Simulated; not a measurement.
# Molecular dynamics, with input and output: C3H6O2Si (part 1 of 2)

C3H6O2Si, computed with RKS r2SCAN/6-31G*.

The geometry comes from this level: PBE0-D4/def2-TZVP.

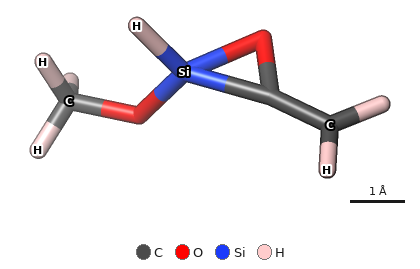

Figure 1. The input geometry (stick view, seen at a tilt).

Summary:

- outcome: finished
- mean temperature over the second half: 371 K
- trajectory: 20 steps, 40 fs
- ensemble: nve
- temperature in the input: 700 K
- time step: 2 fs
- potential energy (last step): −15174.0469 eV
- SCF solution under orbital rotations (last step): stable
- largest force (length of the vector) (last step): 3.998 eV/Å
- dipole moment (last step): 2.87 D
- hardware: 4 threads of Intel Xeon, 15 GiB of memory available, shared host
- wall time: 21 s (CPU time 78 s)
- peak memory: 0.2 GiB

Remarks:

So short a trajectory is not equilibrated.

The input:
```yaml
crystal:
  periodic: [false, false, false]
  atoms:
    - {symbol: C, position_ang: [-0.906927, -2.389345, 1.587006]}
    - {symbol: C, position_ang: [-0.318900, -1.304932, 1.124695]}
    - {symbol: O, position_ang: [1.073201, -1.034587, 0.989567]}
    - {symbol: Si, position_ang: [0.160867, 0.248259, 0.434040]}
    - {symbol: O, position_ang: [0.098955, 0.557270, -1.148607]}
    - {symbol: C, position_ang: [0.435446, 1.770873, -1.788605]}
    - {symbol: H, position_ang: [-0.328191, -3.239102, 1.932583]}
    - {symbol: H, position_ang: [-1.986438, -2.443065, 1.620835]}
    - {symbol: H, position_ang: [0.284100, 1.513473, 1.185598]}
    - {symbol: H, position_ang: [0.580587, 2.585599, -1.070968]}
    - {symbol: H, position_ang: [-0.371098, 2.043648, -2.470957]}
    - {symbol: H, position_ang: [1.355499, 1.636710, -2.361386]}
basis:
  gaussian: {orbitals: "6-31G*"}
hamiltonian: {xc: {name: r2SCAN}}
md: {timestep: 2 fs, n_steps: 20, ensemble: nve, temperature: 700, initial_velocities: maxwell_boltzmann, seed: 189}
```

Launched with:
```bash
dft run in.yaml --threads 4 --pin off --events-out ev --progress --plain --max-ram 10444MiB
```

Log:
```
Functional definition: r2SCAN
  name "r2SCAN"
  cite "Furness, Kaplan, Ning, Perdew & Sun, J. Phys. Chem. Lett. 11, 8208 (2020) doi:10.1021/acs.jpclett.0c02405"
  cite "Furness, Kaplan, Ning, Perdew & Sun, J. Phys. Chem. Lett. 11, 9248 (2020) doi:10.1021/acs.jpclett.0c03077"
  parent r2scan
  parameter k0 = 0.174
  parameter k1 = 0.065
  parameter a1 = 4.9479
  exchange = r2scan_x(k0 = k0, k1 = k1, a1 = a1)
  correlation = r2scan_c
1233 factors; their error is unknown
mean field evaluation 1: about -15165.5237 eV, gradient 6.6e1 eV
mean field evaluation 2: about -15149.8126 eV, gradient 1.1e2 eV
mean field evaluation 4: about -15174.4259 eV, gradient 1.0e1 eV
mean field evaluation 8: about -15174.6707 eV, gradient 2.8e-1 eV
mean field evaluation 16: about -15174.5731 eV, gradient 5.4e-4 eV
mean field -15174.57309495 eV, -557.6552755442 hartree, gradient 3.6e-5 eV, S^2 0.000000; 0 other end points of the search recorded, 0 dependent functions left out
the calculation of the forces begins
reference -15174.57310472 eV, -557.6552759036 hartree; 27, 27 occupied and 79, 79 virtual orbitals, 1233 factors
md step     0: t =     0.00 fs  T =   700.0 K  F+E_penalty+E_count = -15174.57309495 eV  E_kin = 0.904820 eV  conserved = -15173.66827495 eV  (30 SCF iters)
these checks for a lower state are left out or cut short: starts, cluster_reference, orbital_swaps, neighbouring_geometries, increment
1233 factors; their error is unknown
mean field -15174.26078935 eV, -557.6437985253 hartree, gradient 1.1e-5 eV, S^2 0.000000; 0 other end points of the search recorded, 0 dependent functions left out
[... from here on the field's lines of each further geometry are left out, up to the last ...]
md step     1: t =     2.00 fs  T =   515.4 K  F+E_penalty+E_count = -15174.26078935 eV  E_kin = 0.666149 eV  conserved = -15173.59464008 eV  (31 SCF iters)
md step     2: t =     4.00 fs  T =   401.3 K  F+E_penalty+E_count = -15174.13651676 eV  E_kin = 0.518762 eV  conserved = -15173.61775431 eV  (31 SCF iters)
md step     3: t =     6.00 fs  T =   396.0 K  F+E_penalty+E_count = -15174.12783200 eV  E_kin = 0.511835 eV  conserved = -15173.61599658 eV  (32 SCF iters)
md step     4: t =     8.00 fs  T =   434.8 K  F+E_penalty+E_count = -15174.18321119 eV  E_kin = 0.562002 eV  conserved = -15173.62120941 eV  (31 SCF iters)
md step     5: t =    10.00 fs  T =   418.6 K  F+E_penalty+E_count = -15174.17966438 eV  E_kin = 0.541089 eV  conserved = -15173.63857570 eV  (31 SCF iters)
md step     6: t =    12.00 fs  T =   298.6 K  F+E_penalty+E_count = -15173.98333287 eV  E_kin = 0.385931 eV  conserved = -15173.59740224 eV  (31 SCF iters)
md step     7: t =    14.00 fs  T =   276.8 K  F+E_penalty+E_count = -15173.98091799 eV  E_kin = 0.357833 eV  conserved = -15173.62308539 eV  (31 SCF iters)
md step     8: t =    16.00 fs  T =   259.0 K  F+E_penalty+E_count = -15173.94174230 eV  E_kin = 0.334757 eV  conserved = -15173.60698540 eV  (32 SCF iters)
md step     9: t =    18.00 fs  T =   339.8 K  F+E_penalty+E_count = -15174.04975227 eV  E_kin = 0.439174 eV  conserved = -15173.61057860 eV  (32 SCF iters)
md step    10: t =    20.00 fs  T =   443.3 K  F+E_penalty+E_count = -15174.21648393 eV  E_kin = 0.572970 eV  conserved = -15173.64351345 eV  (31 SCF iters)
md step    11: t =    22.00 fs  T =   383.9 K  F+E_penalty+E_count = -15174.10490511 eV  E_kin = 0.496263 eV  conserved = -15173.60864215 eV  (32 SCF iters)
md step    12: t =    24.00 fs  T =   348.7 K  F+E_penalty+E_count = -15174.05925876 eV  E_kin = 0.450711 eV  conserved = -15173.60854802 eV  (31 SCF iters)
md step    13: t =    26.00 fs  T =   409.2 K  F+E_penalty+E_count = -15174.14138994 eV  E_kin = 0.528906 eV  conserved = -15173.61248396 eV  (32 SCF iters)
md step    14: t =    28.00 fs  T =   491.8 K  F+E_penalty+E_count = -15174.26955393 eV  E_kin = 0.635753 eV  conserved = -15173.63380118 eV  (31 SCF iters)
md step    15: t =    30.00 fs  T =   416.9 K  F+E_penalty+E_count = -15174.16067639 eV  E_kin = 0.538853 eV  conserved = -15173.62182326 eV  (32 SCF iters)
md step    16: t =    32.00 fs  T =   301.2 K  F+E_penalty+E_count = -15173.99764725 eV  E_kin = 0.389344 eV  conserved = -15173.60830315 eV  (31 SCF iters)
md step    17: t =    34.00 fs  T =   276.1 K  F+E_penalty+E_count = -15173.96929174 eV  E_kin = 0.356935 eV  conserved = -15173.61235664 eV  (31 SCF iters)
md step    18: t =    36.00 fs  T =   311.2 K  F+E_penalty+E_count = -15174.01389118 eV  E_kin = 0.402193 eV  conserved = -15173.61169786 eV  (31 SCF iters)
md step    19: t =    38.00 fs  T =   366.3 K  F+E_penalty+E_count = -15174.10222827 eV  E_kin = 0.473422 eV  conserved = -15173.62880603 eV  (30 SCF iters)
the calculation of the forces begins
reference -15174.04686552 eV, -557.6359369694 hartree; 27, 27 occupied and 79, 79 virtual orbitals, 1233 factors
1233 factors; their error is unknown
mean field evaluation 192: about -15174.0467 eV, gradient 2.8e-1 eV
mean field -15174.04685594 eV, -557.6359366174 hartree, gradient 2.2e-5 eV, S^2 0.000000; 1 other end points of the search recorded, 0 dependent functions left out
the calculation of the forces begins
reference -15174.04686552 eV, -557.6359369694 hartree; 27, 27 occupied and 79, 79 virtual orbitals, 1233 factors
md step    20: t =    40.00 fs  T =   335.7 K  F+E_penalty+E_count = -15174.04685594 eV  E_kin = 0.433871 eV  conserved = -15173.61298530 eV  (30 SCF iters)
```

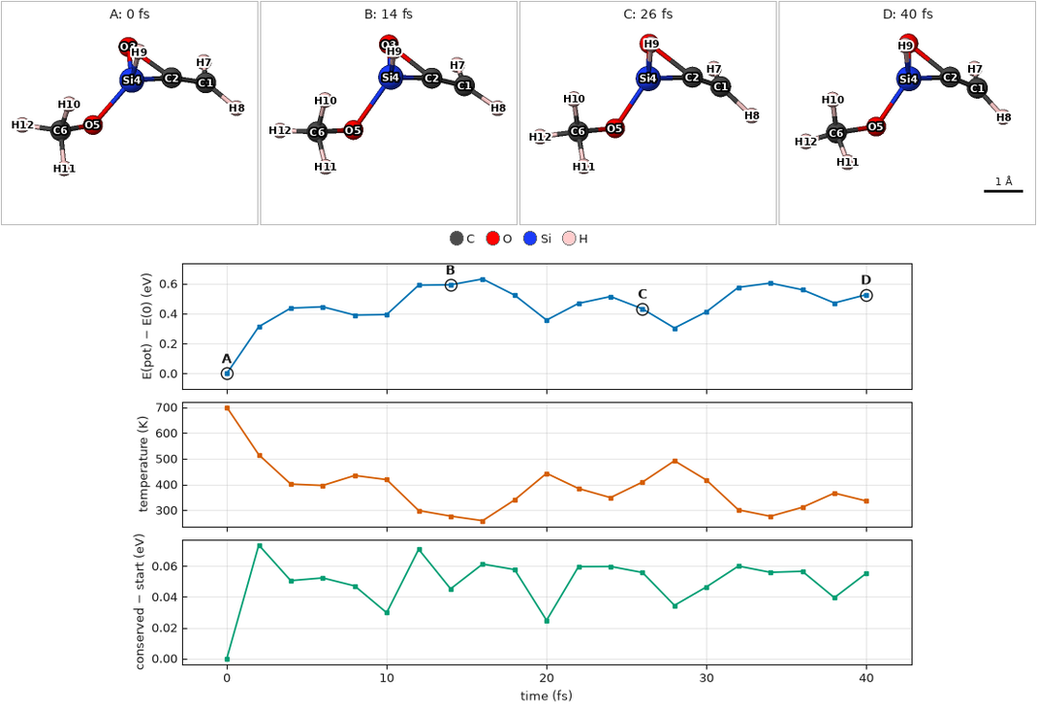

Figure 2. Frames of the molecular dynamics (ball-and-stick, seen at a tilt) above the curves, on which the letters mark them. The trajectory kept here has 21 frames over 40 fs. The temperature starts at 700 K, ranges from 259 to 700 K and averages 371 K over the second half. The potential energy ends 0.526 eV above its first value. The conserved quantity stays within 0.074 eV. After an unweighted best fit of the last frame on the first, the root-mean-square displacement is 0.28 Å, and H12 has moved furthest (0.51 Å).

```
Total energy: -15174.04686552 eV, -557.6359369694 hartree
Atom 0 at    -0.869441    -2.394852     1.374331 Å, force    -0.363296    -3.807454     1.165707 eV/Å
Atom 1 at    -0.332875    -1.267406     1.160414 Å, force     1.669663     3.107267    -0.936865 eV/Å
Atom 2 at     1.079334    -0.983064     1.114614 Å, force     0.889995    -0.677149     0.165363 eV/Å
Atom 3 at     0.199230     0.254088     0.459227 Å, force     0.245772     2.384148     1.367472 eV/Å
Atom 4 at    -0.046497     0.604767    -1.074532 Å, force    -0.740597    -1.125120    -0.444985 eV/Å
Atom 5 at     0.463392     1.648817    -1.863176 Å, force    -0.593422    -0.597895     0.695668 eV/Å
Atom 6 at    -0.290719    -3.278609     1.679491 Å, force    -0.087898     0.305437    -0.129329 eV/Å
Atom 7 at    -1.897385    -2.516889     1.242146 Å, force    -1.748413    -0.221595    -0.020771 eV/Å
Atom 8 at     0.600351     1.608274     1.123189 Å, force    -0.496174    -1.028105    -0.277985 eV/Å
Atom 9 at     1.002063     2.319549    -1.232235 Å, force     0.974619     0.815269     0.237637 eV/Å
Atom 10 at    -0.394057     2.163092    -2.241481 Å, force    -0.477870     0.518892    -0.839171 eV/Å
Atom 11 at     1.043464     1.140625    -2.600521 Å, force     0.727621     0.326305    -0.982741 eV/Å
Dipole moment:    -0.089926     0.463190    -0.367106 e Å
```

Trajectory as extended XYZ (Å, eV, eV/Å), 18 of the 21 frames kept, from step=0 to step=20:
```
12
Properties=species:S:1:pos:R:3:forces:R:3 step=0 time_fs=0.0 energy=-15174.57309 temperature=700.0
C    -0.9069   -2.3893    1.5870   -0.1998  -0.3814   0.1689
C    -0.3189   -1.3049    1.1247   -0.2512   0.2968  -0.1311
O     1.0732   -1.0346    0.9896    0.8448  -0.4164   0.1881
Si    0.1609    0.2483    0.4340   -0.3210   0.4540   0.2797
O     0.0990    0.5573   -1.1486   -0.1281  -0.2183  -0.4756
C     0.4354    1.7709   -1.7886    0.0730   0.2425  -0.0800
H    -0.3282   -3.2391    1.9326    0.0685  -0.1246   0.0509
H    -1.9864   -2.4431    1.6208   -0.1437  -0.0328   0.0142
H     0.2841    1.5135    1.1856    0.0250   0.0793   0.0562
H     0.5806    2.5856   -1.0710    0.0217   0.1191   0.0758
H    -0.3711    2.0436   -2.4710   -0.1042   0.0156  -0.0789
H     1.3555    1.6367   -2.3614    0.1150  -0.0337  -0.0682
12
Properties=species:S:1:pos:R:3:forces:R:3 step=1 time_fs=2.0 energy=-15174.26079 temperature=515.4
C    -0.9040   -2.3858    1.5662    1.0280  -1.7461   0.7329
C    -0.3361   -1.3241    1.1367    1.3458   3.3549  -1.3441
O     1.0738   -1.0323    0.9995    0.5568  -0.5445   0.2143
Si    0.1717    0.2553    0.4491   -0.7622  -1.1114  -0.8815
O     0.0816    0.5481   -1.1604    0.0746   0.2166  -0.4677
C     0.4325    1.7702   -1.8024    0.8692   1.0015  -0.0058
H    -0.3451   -3.2175    1.9049    0.7894  -0.9528   0.3477
H    -1.9122   -2.4653    1.6478   -3.1493  -0.0891   0.0921
H     0.2791    1.4936    1.1300    0.1634   1.1595   0.7594
H     0.6516    2.5797   -1.0552   -0.4389  -0.4076  -0.4273
H    -0.3455    2.1172   -2.5150    0.0440  -0.3775   0.5874
H     1.3759    1.6968   -2.4002   -0.5208  -0.5034   0.3928
12
Properties=species:S:1:pos:R:3:forces:R:3 step=2 time_fs=4.0 energy=-15174.13652 temperature=401.3
C    -0.8978   -2.3878    1.5478   -1.9846  -3.9480   1.8054
C    -0.3490   -1.3325    1.1444    2.2968   5.2390  -1.9897
O     1.0757   -1.0313    1.0100    0.4030  -0.5461   0.1859
Si    0.1815    0.2608    0.4630   -0.9814  -1.3836  -1.5147
O     0.0644    0.5394   -1.1732    0.2598   0.5305  -0.2692
C     0.4323    1.7728   -1.8162    1.1647   1.1190   0.2099
H    -0.3319   -3.2324    1.8905    0.5122  -0.4969   0.1249
H    -1.9586   -2.4910    1.6783   -0.5345   0.1646  -0.2030
H     0.2803    1.5181    1.1035    0.1943   1.1975   0.8284
H     0.7059    2.5582   -1.0558   -0.6919  -0.3914  -0.4416
H    -0.3182    2.1764   -2.5365   -0.0990  -0.5932   0.8402
H     1.3763    1.7376   -2.4240   -0.5394  -0.8913   0.4235
12
Properties=species:S:1:pos:R:3:forces:R:3 step=4 time_fs=8.0 energy=-15174.18321 temperature=434.8
C    -0.9075   -2.4301    1.5293   -1.2807  -1.2288   1.0931
C    -0.3542   -1.3022    1.1423    0.4338   0.9383  -0.2263
O     1.0823   -1.0331    1.0321    0.2858  -0.3205   0.0519
Si    0.1971    0.2678    0.4843   -0.8549   1.1980  -1.9049
O     0.0324    0.5264   -1.2000    0.5256   0.8243   0.6277
C     0.4423    1.7862   -1.8404    0.3471  -0.7767   0.9765
H    -0.2737   -3.2844    1.8618   -0.4619   0.5979  -0.3029
H    -2.0287   -2.5181    1.7038    1.5496   0.1549  -0.4992
H     0.3025    1.6610    1.1253    0.0592  -0.9588  -0.1556
H     0.7393    2.4921   -1.0871   -0.2105   0.7680   0.6738
H    -0.2928    2.2305   -2.4946   -0.9132  -0.2491   0.0533
H     1.3373    1.7099   -2.4386    0.5201  -0.9476  -0.3876
12
Properties=species:S:1:pos:R:3:forces:R:3 step=5 time_fs=10.0 energy=-15174.17966 temperature=418.6
C    -0.9213   -2.4617    1.5269    1.7901   2.1987  -0.3870
C    -0.3524   -1.2774    1.1381   -0.7153  -2.1102   0.8654
O     1.0867   -1.0353    1.0434    0.1291  -0.1265  -0.0459
Si    0.2030    0.2728    0.4912   -0.6857   1.8665  -2.2627
O     0.0181    0.5227   -1.2117    0.6097   0.8973   1.1531
C     0.4498    1.7909   -1.8484    0.1824  -1.0801   1.0442
H    -0.2661   -3.2796    1.8311   -0.1427   0.0234  -0.0559
H    -1.9726   -2.5199    1.6874   -0.7591  -0.1468  -0.1117
H     0.3183    1.6968    1.1359    0.0252  -1.3327  -0.3290
H     0.7370    2.4918   -1.0750   -0.0034   0.5283   0.3263
H    -0.3259    2.2387   -2.4613   -0.5026  -0.2779  -0.0302
H     1.3383    1.6393   -2.4604    0.0722  -0.4400  -0.1666
```
